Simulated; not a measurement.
# GaN: random displacements

Aim: for GaN, compute energies and forces of randomly disturbed cells.

The COD entry's cell or inner coordinates are ideal or old and differ from later refinements, so a difference from it is no clean test against experiment.

Program: an electronic-structure code. Level of theory: DFT LDA, scalar-relativistic, plane waves, PAW. These are calculated values, not measurements.

## Step 1: The system as given

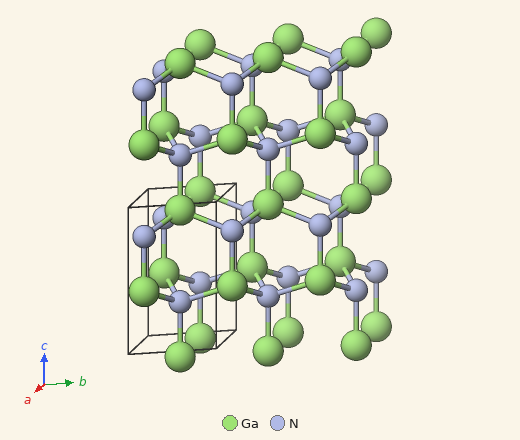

Start, viewed slightly off an axis; gallium green, nitrogen light blue. 2×3×2 cells are drawn. Atoms on the faces are drawn again on the opposite ones.

Structure file:

```cif
data_structure
_symmetry_space_group_name_H-M 'P 1'
_symmetry_Int_Tables_number 1
_cell_length_a 3.1800
_cell_length_b 3.1800
_cell_length_c 5.1660
_cell_angle_alpha 90.000
_cell_angle_beta 90.000
_cell_angle_gamma 120.000
_cell_volume 45.24
loop_
_atom_site_label
_atom_site_type_symbol
_atom_site_fract_x
_atom_site_fract_y
_atom_site_fract_z
_atom_site_occupancy
Ga1 Ga 0.33333 0.66667 0.00000 1
Ga2 Ga 0.66667 0.33333 0.50000 1
N1 N 0.33333 0.66667 0.37500 1
N2 N 0.66667 0.33333 0.87500 1
```

The structure comes from the Crystallography Open Database.

## Step 2: Quick check of gap, pressure and forces

The input, input.yaml:

```yaml
crystal:
  lattice:
    - [3.1799996605, 0.0, 0.0]
    - [-1.5899998303, 2.75396049, 0.0]
    - [0.0, 0.0, 5.166]
  atoms:
    - { symbol: Ga, position: [0.3333333333, 0.6666666667, 0.0] }
    - { symbol: Ga, position: [0.6666666667, 0.3333333333, 0.5] }
    - { symbol: "N", position: [0.3333333333, 0.6666666667, 0.375] }
    - { symbol: "N", position: [0.6666666667, 0.3333333333, 0.875] }
basis:
  ecutwfc: 300.0
kpoints:
  mp_grid: { grid: [6, 6, 4] }
hamiltonian:
  xc: lda
scf:
  occupations: { method: gaussian, width: 0.1 }
output:
  forces: true
  stress: true
  eigenvalues: true
```

Started as:

```console
$ dft run input.yaml --threads 1 --pin off --max-ram 2560MiB --backend cpu --events-out ev --progress --plain --runs-dir out
```

The log of the run, shortened:

```text
Warning: basis.ecutwfc = 300 eV is below the records' recommended 420 eV, and the density's cutoff is lower with it unless basis.ecutrho_ratio is high enough to keep the records' density cutoff: compare with a run at a higher cutoff
Warning: RAYON_NUM_THREADS=1 ignored (pool sized by the plan → 1); use --threads N
[...]
Pseudopotentials: kind: paw
Pseudopotential: Ga, paw, valence charge 13, recommended cutoff 420 eV (normal), Ga.paw
Pseudopotential: N, paw, valence charge 5, recommended cutoff 420 eV (normal), N.paw
Functional definition: SPW92
[...]
Crystal: 4 atoms, lattice volume = 45.242 Å³
Basis set: ecut = 300 eV, 549 PW (Γ)
Bands: 22, of which v1, the nominal top of the filled ones, is band 18 counted from 1 (17 counted from 0)
Symmetry: 12 space group operations
Space group: P63mc (ITA 186), of the structure as read, at distance tolerance 3.6e-5 Å
k-points: 21 of 144 (time reversal used)
[...]
SCF iter   1: F=—  HF=-8163.441994 eV  |F-HF|=—  |Δ(HF+E_count)|=         —  Δρ=1.92e-2  dr2=1.38e-1  ethr=1.77e-3  ⟨swp⟩=4.1  Hψ=1720  notcnv=0
[...]
SCF iter   7: F=-8163.384130 eV  HF=-8163.384130 eV  |F-HF|=2.02e-9  |Δ(HF+E_count)|=   2.00e-8  Δρ=2.86e-6  dr2=2.09e-9  ethr=2.78e-10  ⟨swp⟩=4.0  Hψ=1448  notcnv=0
[...]
SCF converged after 7 iterations
Free energy (F): -8163.384130 eV
[...]
E sigma→0 (E₀):  -8163.384130 eV
Fermi energy:    10.432084 eV
[...]
--- Forces (eV/Å), atoms counted from 1 ---
  atom   1  Ga     0.00000000     0.00000000    -0.13460285
  atom   2  Ga    -0.00000000    -0.00000000    -0.13460285
  atom   3  N      0.00000000     0.00000000     0.13461337
  atom   4  N     -0.00000000    -0.00000000     0.13461337
[...]
--- Stress (GPa, compression-positive) ---
       -5.203445       0.000000      -0.000000
        0.000000      -5.203445      -0.000000
       -0.000000      -0.000000      -3.259502
  P = ⅓ Tr σ = -4.5555 GPa (-45.555 kbar)
--- Band table (eV; the first three rows and the last of 21) ---
  k-point 0: bands = ["-6.5044", "-5.6727", "-4.2788", "-4.2514", "-4.2514", "-4.1881", "-4.1881", "-4.0071", "-4.0071", "-3.9041", "-3.9041", "-2.4693", "2.2499", "8.3860", "8.3860", "9.3805", "9.4589", "9.4589", "11.4018", "13.6495", "18.5971", "19.2242"]
[...]
```

It took 2.1 s on 1 thread of Intel Xeon at 2.70GHz, shared host; peak memory 0.31 GiB.

No relaxation comes first: the listed cell is the starting point.

## Step 3: The undisturbed cell

input.yaml, as its differences from that of step 2:

```diff
@@ -17,3 +17,3 @@
 scf:
-  occupations: { method: gaussian, width: 0.1 }
+  occupations: { method: gaussian, width: 0.05 }
 output:
```

Started as:

```console
$ dft run input.yaml --threads 1 --pin off --max-ram 2560MiB --backend cpu --events-out ev --progress --plain --runs-dir out
```

The log of the run, shortened:

```text
Warning: basis.ecutwfc = 300 eV is below the records' recommended 420 eV, and the density's cutoff is lower with it unless basis.ecutrho_ratio is high enough to keep the records' density cutoff: compare with a run at a higher cutoff
Warning: RAYON_NUM_THREADS=1 ignored (pool sized by the plan → 1); use --threads N
[...]
[... 4 set-up lines as earlier in the session ...]
[...]
Crystal: 4 atoms, lattice volume = 45.242 Å³
Basis set: ecut = 300 eV, 549 PW (Γ)
Bands: 22, of which v1, the nominal top of the filled ones, is band 18 counted from 1 (17 counted from 0)
[... 2 set-up lines as earlier in the session ...]
k-points: 21 of 144 (time reversal used)
[...]
SCF iter   1: F=—  HF=-8163.441994 eV  |F-HF|=—  |Δ(HF+E_count)|=         —  Δρ=1.92e-2  dr2=1.38e-1  ethr=1.77e-3  ⟨swp⟩=4.3  Hψ=1730  notcnv=0
[...]
SCF iter   7: F=-8163.384130 eV  HF=-8163.384130 eV  |F-HF|=2.02e-9  |Δ(HF+E_count)|=   2.01e-8  Δρ=2.86e-6  dr2=2.10e-9  ethr=2.78e-10  ⟨swp⟩=4.0  Hψ=1448  notcnv=0
[...]
SCF converged after 7 iterations
Free energy (F): -8163.384130 eV
[...]
E sigma→0 (E₀):  -8163.384130 eV
Fermi energy:    10.430755 eV
[...]
--- Forces (eV/Å), atoms counted from 1 ---
  atom   1  Ga    -0.00000000     0.00000000    -0.13460284
  atom   2  Ga    -0.00000000    -0.00000000    -0.13460284
  atom   3  N      0.00000000     0.00000000     0.13461333
  atom   4  N     -0.00000000    -0.00000000     0.13461333
[...]
--- Stress (GPa, compression-positive) ---
       -5.203443       0.000000      -0.000000
        0.000000      -5.203443      -0.000000
       -0.000000      -0.000000      -3.259501
  P = ⅓ Tr σ = -4.5555 GPa (-45.555 kbar)
--- Band table (eV; the first three rows and the last of 21) ---
  k-point 0: bands = ["-6.5044", "-5.6727", "-4.2788", "-4.2514", "-4.2514", "-4.1881", "-4.1881", "-4.0071", "-4.0071", "-3.9041", "-3.9041", "-2.4693", "2.2499", "8.3860", "8.3860", "9.3805", "9.4589", "9.4589", "11.4018", "13.6495", "18.5971", "19.2242"]
[...]
```

It took 2.1 s on 1 thread of Intel Xeon at 2.70GHz, shared host; peak memory 0.3 GiB.

Reference values: F = -8163.3841 eV; pressure -4.56 GPa; largest force 0.135 eV/Å; gap on the mesh 1.94 eV.

## Step 4: The scan: random displacements

All atoms are moved at random with no net shift, in some cells together with a random strain.

## Step 5: At rms move = 0.086 Å

The input, input.yaml:

```yaml
crystal:
  lattice:
    - [3.1275026361, -0.0651045516, 0.0223409862]
    - [-1.6201335137, 2.7481675998, 0.1260375407]
    - [0.0362935683, 0.257380854, 5.2164748414]
  atoms:
    - { symbol: Ga, position: [0.3475315902, 0.6903902883, -0.0034348817] }
    - { symbol: Ga, position: [0.6341478858, 0.2981209246, 0.508502567] }
    - { symbol: "N", position: [0.3388659223, 0.6686653815, 0.3858646752] }
    - { symbol: "N", position: [0.6794546016, 0.3428234056, 0.8590676395] }
basis:
  ecutwfc: 300.0
kpoints:
  mp_grid: { grid: [6, 6, 4] }
hamiltonian:
  xc: lda
scf:
  occupations: { method: gaussian, width: 0.05 }
output:
  forces: true
  stress: true
  eigenvalues: true
```

Started as:

```console
$ dft run input.yaml --threads 1 --pin off --max-ram 2560MiB --backend cpu --events-out ev --progress --plain --runs-dir out
```

The log of the run, shortened:

```text
Warning: basis.ecutwfc = 300 eV is below the records' recommended 420 eV, and the density's cutoff is lower with it unless basis.ecutrho_ratio is high enough to keep the records' density cutoff: compare with a run at a higher cutoff
Warning: RAYON_NUM_THREADS=1 ignored (pool sized by the plan → 1); use --threads N
[...]
[... 4 set-up lines as earlier in the session ...]
[...]
Crystal: 4 atoms, lattice volume = 44.172 Å³
Basis set: ecut = 300 eV, 529 PW (Γ)
Bands: 22, of which v1, the nominal top of the filled ones, is band 18 counted from 1 (17 counted from 0)
Symmetry: 1 space group operations
Space group: P1 (ITA 1), of the structure as read, at distance tolerance 3.5e-5 Å
k-points: 76 of 144 (time reversal used)
[...]
SCF iter   1: F=—  HF=-8163.025548 eV  |F-HF|=—  |Δ(HF+E_count)|=         —  Δρ=1.93e-2  dr2=1.35e-1  ethr=1.77e-3  ⟨swp⟩=4.4  Hψ=6383  notcnv=0
[...]
SCF iter   7: F=-8162.968822 eV  HF=-8162.968822 eV  |F-HF|=4.89e-8  |Δ(HF+E_count)|=   1.74e-7  Δρ=1.63e-5  dr2=8.17e-8  ethr=2.78e-10  ⟨swp⟩=3.0  Hψ=6813  notcnv=0
[...]
SCF converged after 7 iterations
Free energy (F): -8162.968822 eV
[...]
E sigma→0 (E₀):  -8162.968822 eV
Fermi energy:    10.953359 eV
[...]
--- Forces (eV/Å), atoms counted from 1 ---
  atom   1  Ga     0.30342457    -1.51678760     0.87612643
  atom   2  Ga     0.27988540     0.82635002    -1.45191446
  atom   3  N     -0.18726730    -0.66027687    -1.48183949
  atom   4  N     -0.39603521     1.35070715     2.05758805
[...]
--- Stress (GPa, compression-positive) ---
       -1.289318       4.578143       0.286333
        4.578143       6.813821     -10.324404
        0.286334     -10.324405       0.484525
  P = ⅓ Tr σ = 2.0030 GPa (20.030 kbar)
--- Band table (eV; the first three rows and the last of 76) ---
  k-point 0: bands = ["-6.4291", "-5.4098", "-4.0988", "-4.0382", "-3.9908", "-3.8239", "-3.8110", "-3.7615", "-3.7238", "-3.4918", "-3.4731", "-2.1992", "2.4029", "8.6049", "9.0564", "9.4908", "9.8637", "10.1696", "11.7371", "14.4578", "18.3227", "19.5297"]
[...]
```

It took 5.5 s on 1 thread of Intel Xeon at 2.70GHz, shared host; peak memory 0.35 GiB.

## Step 6: At rms move = 0.181 Å

The input, input.yaml:

```yaml
crystal:
  lattice:
    - [3.1799996605, 0.0, 0.0]
    - [-1.5899998303, 2.75396049, 0.0]
    - [0.0, 0.0, 5.166]
  atoms:
    - { symbol: Ga, position: [0.3685727205, 0.6645199927, -0.0002019106] }
    - { symbol: Ga, position: [0.5952275793, 0.3626342764, 0.5115431659] }
    - { symbol: "N", position: [0.3737200726, 0.6503588514, 0.3789900527] }
    - { symbol: "N", position: [0.6624796275, 0.3224868795, 0.8596686921] }
basis:
  ecutwfc: 300.0
kpoints:
  mp_grid: { grid: [6, 6, 4] }
hamiltonian:
  xc: lda
scf:
  occupations: { method: gaussian, width: 0.05 }
output:
  forces: true
  stress: true
  eigenvalues: true
```

Started as:

```console
$ dft run input.yaml --threads 1 --pin off --max-ram 2560MiB --backend cpu --events-out ev --progress --plain --runs-dir out
```

The log of the run, shortened:

```text
[...]
SCF converged after 8 iterations
Free energy (F): -8161.295384 eV
[...]
E sigma→0 (E₀):  -8161.295384 eV
Fermi energy:    10.593968 eV
[...]
--- Forces (eV/Å), atoms counted from 1 ---
  atom   1  Ga    -1.16316974     0.07448714     0.48950224
  atom   2  Ga     8.93486002    -5.97563467     2.22881008
  atom   3  N     -8.90144382     5.98001941    -4.97466348
  atom   4  N      1.12976389    -0.07887693     2.25635510
[...]
--- Stress (GPa, compression-positive) ---
       22.670385     -22.876001      17.568760
      -22.876001       4.695617     -13.525188
       17.568760     -13.525188      13.079608
  P = ⅓ Tr σ = 13.4819 GPa (134.819 kbar)
--- Band table (eV; the first three rows and the last of 76) ---
  k-point 0: bands = ["-7.1652", "-6.1499", "-4.5664", "-4.4819", "-4.4190", "-4.4009", "-4.2817", "-4.2493", "-4.1855", "-4.1587", "-4.1070", "-2.4415", "2.0371", "7.7484", "8.8274", "8.9697", "9.5681", "9.8025", "11.3850", "13.6255", "18.1373", "18.8833"]
[...]
```

It took 8 s on 1 thread of Intel Xeon at 2.70GHz, shared host; peak memory 0.35 GiB.

## Step 7: rms move = 0.045 Å

The input, input.yaml:

```yaml
crystal:
  lattice:
    - [3.1799996605, 0.0, 0.0]
    - [-1.5899998303, 2.75396049, 0.0]
    - [0.0, 0.0, 5.166]
  atoms:
    - { symbol: Ga, position: [0.3272345426, 0.6762428371, 0.0007734955] }
    - { symbol: Ga, position: [0.6599890071, 0.3119953307, 0.5003718178] }
    - { symbol: "N", position: [0.3297909701, 0.6705223283, 0.3744436155] }
    - { symbol: "N", position: [0.6829854802, 0.3412395039, 0.8744110711] }
basis:
  ecutwfc: 300.0
kpoints:
  mp_grid: { grid: [6, 6, 4] }
hamiltonian:
  xc: lda
scf:
  occupations: { method: gaussian, width: 0.05 }
output:
  forces: true
  stress: true
  eigenvalues: true
```

Started as:

```console
$ dft run input.yaml --threads 1 --pin off --max-ram 2560MiB --backend cpu --events-out ev --progress --plain --runs-dir out
```

The log of the run, shortened:

```text
Warning: basis.ecutwfc = 300 eV is below the records' recommended 420 eV, and the density's cutoff is lower with it unless basis.ecutrho_ratio is high enough to keep the records' density cutoff: compare with a run at a higher cutoff
Warning: RAYON_NUM_THREADS=1 ignored (pool sized by the plan → 1); use --threads N
[...]
[... 4 set-up lines as earlier in the session ...]
[...]
Crystal: 4 atoms, lattice volume = 45.242 Å³
Basis set: ecut = 300 eV, 549 PW (Γ)
Bands: 22, of which v1, the nominal top of the filled ones, is band 18 counted from 1 (17 counted from 0)
[... 1 set-up line as earlier in the session ...]
Space group: P1 (ITA 1), of the structure as read, at distance tolerance 3.6e-5 Å
k-points: 76 of 144 (time reversal used)
[...]
SCF iter   1: F=—  HF=-8163.364968 eV  |F-HF|=—  |Δ(HF+E_count)|=         —  Δρ=1.92e-2  dr2=1.38e-1  ethr=1.77e-3  ⟨swp⟩=4.2  Hψ=6284  notcnv=0
[...]
SCF iter   7: F=-8163.307328 eV  HF=-8163.307328 eV  |F-HF|=1.12e-9  |Δ(HF+E_count)|=   1.34e-8  Δρ=3.17e-6  dr2=3.04e-9  ethr=2.78e-10  ⟨swp⟩=4.0  Hψ=5191  notcnv=0
[...]
SCF converged after 7 iterations
Free energy (F): -8163.307328 eV
[...]
E sigma→0 (E₀):  -8163.307328 eV
Fermi energy:    10.477396 eV
[...]
--- Forces (eV/Å), atoms counted from 1 ---
  atom   1  Ga     0.90337139     0.01669225    -0.16199042
  atom   2  Ga    -0.24864477     1.04890578    -0.07701869
  atom   3  N      0.28769525    -0.89674963     0.12652250
  atom   4  N     -0.94242438    -0.16884833     0.11250509
[...]
--- Stress (GPa, compression-positive) ---
       -6.437108       2.980637       1.072690
        2.980637      -2.548059       1.823483
        1.072690       1.823483      -2.521884
  P = ⅓ Tr σ = -3.8357 GPa (-38.357 kbar)
--- Band table (eV; the first three rows and the last of 76) ---
  k-point 0: bands = ["-6.5281", "-5.6929", "-4.2986", "-4.2736", "-4.2421", "-4.2047", "-4.1809", "-4.0265", "-4.0094", "-3.9285", "-3.9015", "-2.4657", "2.2303", "8.1888", "8.5735", "9.3217", "9.4220", "9.5550", "11.3998", "13.6554", "18.5615", "19.0582"]
[...]
```

It took 7.2 s on 1 thread of Intel Xeon at 2.70GHz, shared host; peak memory 0.35 GiB.

## Step 8: At rms move = 0.224 Å

The input, input.yaml:

```yaml
crystal:
  lattice:
    - [3.1799996605, 0.0, 0.0]
    - [-1.5899998303, 2.75396049, 0.0]
    - [0.0, 0.0, 5.166]
  atoms:
    - { symbol: Ga, position: [0.2867498815, 0.677120457, 0.0107534181] }
    - { symbol: Ga, position: [0.7064690923, 0.4066975215, 0.4721500368] }
    - { symbol: "N", position: [0.3275936957, 0.6239829992, 0.4179833301] }
    - { symbol: "N", position: [0.6791873305, 0.2921990223, 0.849113215] }
basis:
  ecutwfc: 300.0
kpoints:
  mp_grid: { grid: [6, 6, 4] }
hamiltonian:
  xc: lda
scf:
  occupations: { method: gaussian, width: 0.05 }
output:
  forces: true
  stress: true
  eigenvalues: true
```

Started as:

```console
$ dft run input.yaml --threads 1 --pin off --max-ram 2560MiB --backend cpu --events-out ev --progress --plain --runs-dir out
```

The log of the run, shortened:

```text
Warning: basis.ecutwfc = 300 eV is below the records' recommended 420 eV, and the density's cutoff is lower with it unless basis.ecutrho_ratio is high enough to keep the records' density cutoff: compare with a run at a higher cutoff
Warning: RAYON_NUM_THREADS=1 ignored (pool sized by the plan → 1); use --threads N
[...]
[... 4 set-up lines as earlier in the session ...]
[...]
Crystal: 4 atoms, lattice volume = 45.242 Å³
Basis set: ecut = 300 eV, 549 PW (Γ)
Bands: 22, of which v1, the nominal top of the filled ones, is band 18 counted from 1 (17 counted from 0)
[... 2 set-up lines as earlier in the session ...]
k-points: 76 of 144 (time reversal used)
[...]
SCF iter   1: F=—  HF=-8161.367904 eV  |F-HF|=—  |Δ(HF+E_count)|=         —  Δρ=1.92e-2  dr2=1.37e-1  ethr=1.77e-3  ⟨swp⟩=4.6  Hψ=6491  notcnv=0
[...]
SCF iter   8: F=-8161.311665 eV  HF=-8161.311665 eV  |F-HF|=3.43e-8  |Δ(HF+E_count)|=   5.06e-8  Δρ=6.57e-6  dr2=4.78e-8  ethr=2.78e-10  ⟨swp⟩=4.1  Hψ=6011  notcnv=0
[...]
SCF converged after 8 iterations
Free energy (F): -8161.311665 eV
[...]
E sigma→0 (E₀):  -8161.311665 eV
Fermi energy:    10.634326 eV
[...]
--- Forces (eV/Å), atoms counted from 1 ---
  atom   1  Ga     1.53704209    -0.49461600    -1.32810476
  atom   2  Ga     1.95607900    -4.03437604     3.39228451
  atom   3  N     -2.33864823     3.89232477    -4.37601534
  atom   4  N     -1.15447825     0.63666905     2.31182604
[...]
--- Stress (GPa, compression-positive) ---
       31.651424      -1.321931       1.978705
       -1.321931      -1.012585      -2.334241
        1.978705      -2.334241      -7.912658
  P = ⅓ Tr σ = 7.5754 GPa (75.754 kbar)
--- Band table (eV; the first three rows and the last of 76) ---
  k-point 0: bands = ["-7.4361", "-5.5865", "-4.8461", "-4.5982", "-4.4233", "-4.3885", "-4.3455", "-4.2565", "-4.1623", "-4.0933", "-4.0752", "-2.3617", "2.3642", "7.0260", "8.6486", "9.3577", "9.4902", "10.2372", "11.0315", "13.6937", "17.8876", "18.6946"]
[...]
```

Run time: 4.7 s. Hardware: 1 thread of Intel Xeon at 2.70GHz, shared host; peak memory 0.35 GiB.

## Step 9: Point rms move = 0.038 Å

The input, input.yaml:

```yaml
crystal:
  lattice:
    - [3.1095482455, 0.0942266901, 0.0297310546]
    - [-1.4731714154, 2.7819318279, 0.037482298]
    - [0.0482989448, 0.098196349, 5.3916874229]
  atoms:
    - { symbol: Ga, position: [0.3265813819, 0.6679836722, -0.0050307013] }
    - { symbol: Ga, position: [0.6641658468, 0.3328200537, 0.4994580809] }
    - { symbol: "N", position: [0.3525769531, 0.6768420638, 0.3761956767] }
    - { symbol: "N", position: [0.6566758182, 0.3223542102, 0.8793769437] }
basis:
  ecutwfc: 300.0
kpoints:
  mp_grid: { grid: [6, 6, 4] }
hamiltonian:
  xc: lda
scf:
  occupations: { method: gaussian, width: 0.05 }
output:
  forces: true
  stress: true
  eigenvalues: true
```

Started as:

```console
$ dft run input.yaml --threads 1 --pin off --max-ram 2560MiB --backend cpu --events-out ev --progress --plain --runs-dir out
```

The log of the run, shortened:

```text
Warning: basis.ecutwfc = 300 eV is below the records' recommended 420 eV, and the density's cutoff is lower with it unless basis.ecutrho_ratio is high enough to keep the records' density cutoff: compare with a run at a higher cutoff
Warning: RAYON_NUM_THREADS=1 ignored (pool sized by the plan → 1); use --threads N
[...]
[... 4 set-up lines as earlier in the session ...]
[...]
Crystal: 4 atoms, lattice volume = 47.370 Å³
Basis set: ecut = 300 eV, 567 PW (Γ)
Bands: 22, of which v1, the nominal top of the filled ones, is band 18 counted from 1 (17 counted from 0)
[... 2 set-up lines as earlier in the session ...]
k-points: 76 of 144 (time reversal used)
[...]
SCF iter   1: F=—  HF=-8163.078474 eV  |F-HF|=—  |Δ(HF+E_count)|=         —  Δρ=1.92e-2  dr2=1.48e-1  ethr=1.77e-3  ⟨swp⟩=4.4  Hψ=6356  notcnv=0
[...]
SCF iter   7: F=-8163.019524 eV  HF=-8163.019524 eV  |F-HF|=2.11e-8  |Δ(HF+E_count)|=   1.05e-8  Δρ=8.10e-6  dr2=2.73e-8  ethr=2.78e-10  ⟨swp⟩=4.0  Hψ=5175  notcnv=0
[...]
SCF converged after 7 iterations
Free energy (F): -8163.019524 eV
[...]
E sigma→0 (E₀):  -8163.019524 eV
Fermi energy:    9.600503 eV
[...]
--- Forces (eV/Å), atoms counted from 1 ---
  atom   1  Ga    -0.34278490    -0.12734539     0.72310482
  atom   2  Ga     1.06147796    -0.35685404     0.26283315
  atom   3  N     -1.27564015     0.30161617    -0.36283844
  atom   4  N      0.55692702     0.18259379    -0.62311016
[...]
--- Stress (GPa, compression-positive) ---
       -0.212374     -10.442371      -0.606175
      -10.442371     -12.080174      -4.429776
       -0.606175      -4.429776     -20.498413
  P = ⅓ Tr σ = -10.9303 GPa (-109.303 kbar)
--- Band table (eV; the first three rows and the last of 76) ---
  k-point 0: bands = ["-6.8622", "-6.2156", "-4.9937", "-4.9376", "-4.9296", "-4.8879", "-4.8508", "-4.7283", "-4.7123", "-4.6225", "-4.6143", "-3.3333", "1.9211", "7.7124", "8.1218", "8.5952", "8.7578", "8.9330", "10.2680", "12.8568", "17.2787", "18.1224"]
[...]
```

Wall time 5.6 s (1 thread of Intel Xeon at 2.70GHz, shared host); peak memory 0.35 GiB.

## Step 10: All points together

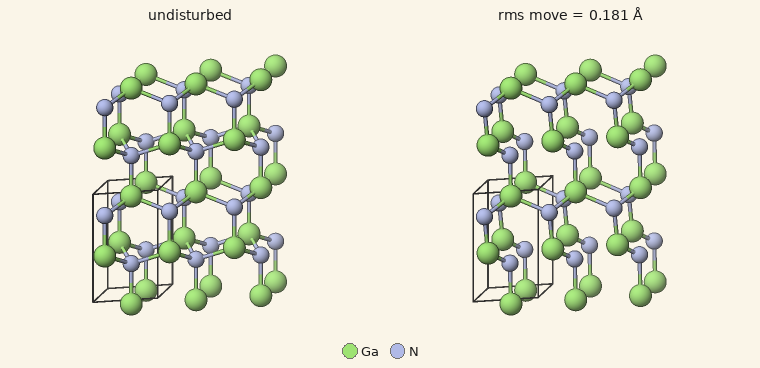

The undisturbed cell and the costliest point of the scan, at one scale, with neighbouring cells.

The scan, with free energies counted from the undisturbed cell:

| rms move (Å) | ΔE (meV/atom) | largest force (eV/Å) | shortest distance (Å) | pressure (GPa) | gap on the mesh (eV) |
| --- | --- | --- | --- | --- | --- |
| 0.000 | 0.0 | 0.13 | 1.94 | -4.6 | 1.94 |
| 0.038 | 91.2 | 1.36 | 1.86 | -10.9 | 1.34 |
| 0.045 | 19.2 | 1.08 | 1.88 | -3.8 | 1.84 |
| 0.086 | 103.8 | 2.49 | 1.85 | 2.0 | 1.57 |
| 0.181 | 522.2 | 11.82 | 1.56 | 13.5 | 1.58 |
| 0.224 | 518.1 | 6.31 | 1.69 | 7.6 | 0.79 |

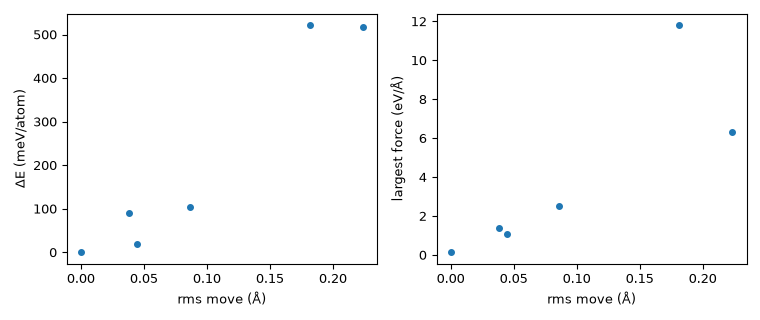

ΔE and largest force along the scan.

## Step 11: Outcome

```
      quantity                                     value
costliest cell  522.2 meV/atom at an rms move of 0.181 Å
```

**Reading.** Cutoff, mesh or smearing here differ from converged choices, so read the numbers with care. The cost runs from 19.2 to 522.2 meV/atom. Energy over the square of the rms move lies between 9.6 and 63.1 eV/Å² per atom; a harmonic solid under isotropic random moves would keep it roughly constant, while strain and close contacts change it. The gap on the mesh stays between 0.79 and 1.94 eV. In some runs cutoff or mesh lie under the advised values, so their numbers carry a basis error.
